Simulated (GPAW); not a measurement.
# The Ti L₃ edge of Ti₃InC beside the emission into the same level

Ti₃InC (space group Pm3̄m, No. 221); a = 4.236 Å. Nearest to the absorbing atom are two C at 2.12 Å. The Ti L₃ edge was computed with LDA in GPAW, from dipole transitions into the empty bands. The core level stays filled, so the final states are those of the ground state. Each line is drawn as a Gaussian of 0.9 eV full width that widens to 3.5 eV at 25 eV.

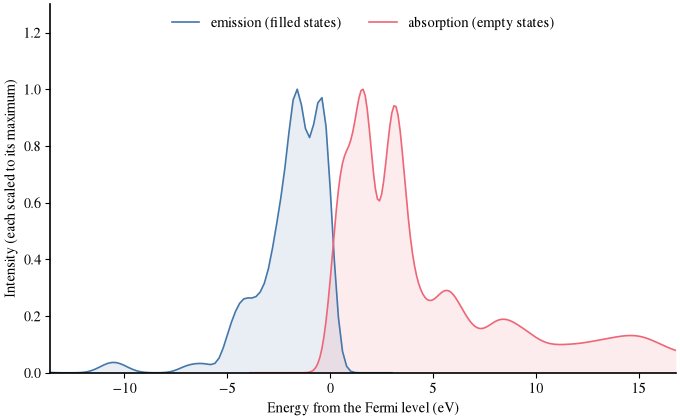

The emission is strongest 1.6 eV below the Fermi level, the absorption 1.6 eV above it. There is no gap on the mesh used, so the filled and empty parts meet. Both parts show the d and s character at the Ti atom: emission that of the filled bands, absorption that of the empty ones. Such bands belong to the neighbours as well. Only the L₃ part is shown: the L₂ edge isn't added. The coupling between the 2p hole and the 3d electrons, which reshapes the L edges of such metals, is left out. At the upper end the intensity may be too low, as the partial waves used there are incomplete. The missing core hole would change the absorption, in the first few eV most of all. The structure is taken as given: this run doesn't tell whether it is the form that the compound takes at room conditions.

What the underlying runs cost (GPAW, LDA, Ti3InC, 5 atoms, cutoff 430 eV), all on 4 MPI ranks of Intel Xeon Platinum 8488C (Sapphire Rapids), shared host:

| run | k-mesh | spectrum's k-mesh | empty bands | wall time |
| --- | --- | --- | --- | --- |
| SCF | 6×6×6 | – | – | 13 s |
| core-level spectrum | 8×8×8 | 7×7×7 | 63 | 36 s |
